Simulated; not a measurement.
# Unfolded bands of Ba₂TaBiO₆

Ba₂TaBiO₆ (space group Fm3̄m, No. 225), with a = 8.687 Å. The primitive cell is twice as large as that of a simpler lattice with five atoms a cell, if the elements that take turns on its sites are counted as one. Left: every level that holds over 1.5 % of a small-cell state at that k, drawn alike. Right: the same levels with an area in proportion to that share. Taken from an LDA calculation by the program (a plane-wave cutoff of 420 eV and 6 × 6 × 6 k-points). Zero is the highest filled state on the path. Labels are those of the small cell's zone, taken as ideal.

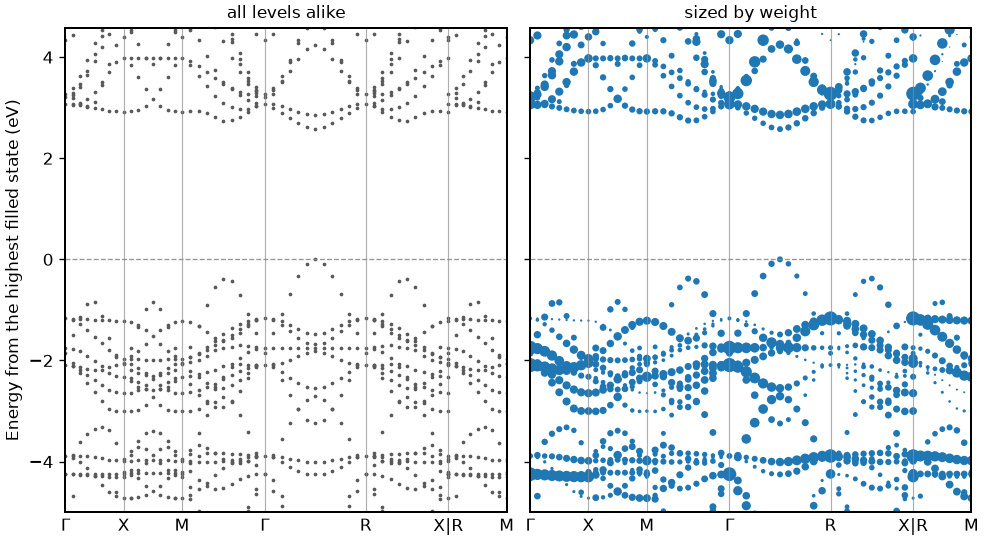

Levels that hold at least 0.8 of a state, those at one energy counted together, carry 49 % of the filled weight down to −5.0 eV, fragments under one half 20 %. Parts of the simple lattice's bands survive, others are split by the order. Deeper bands aren't counted, and may be mixed less or more. The gap on this path is 2.58 eV.

**Why are some of the bands faint?** The true cell is two times as large, so two wave vectors of the small cell fold onto one, and the order mixes their states. A state's shares over them add up to one. A state that is faint here has its weight at the others. Shares near one half mark states that the order mixes from the two.

Gaps from this functional are too small as a rule. At this cell the functional itself gives a pressure of −9 GPa. Spin–orbit coupling is left out. It splits the 6p states of Bi by over 1 eV, so the real states there look different. The run says nothing on whether this crystal structure is the stable one.

Measured cost: 12 s on 4 threads of Intel Xeon Platinum 8488C (Sapphire Rapids), shared host (SCF, states at listed k-points, bands and DOS, LDA, Ba2TaBiO6, 10 atoms, k-mesh 6×6×6, cutoff 420 eV, dense mesh 8×8×8).
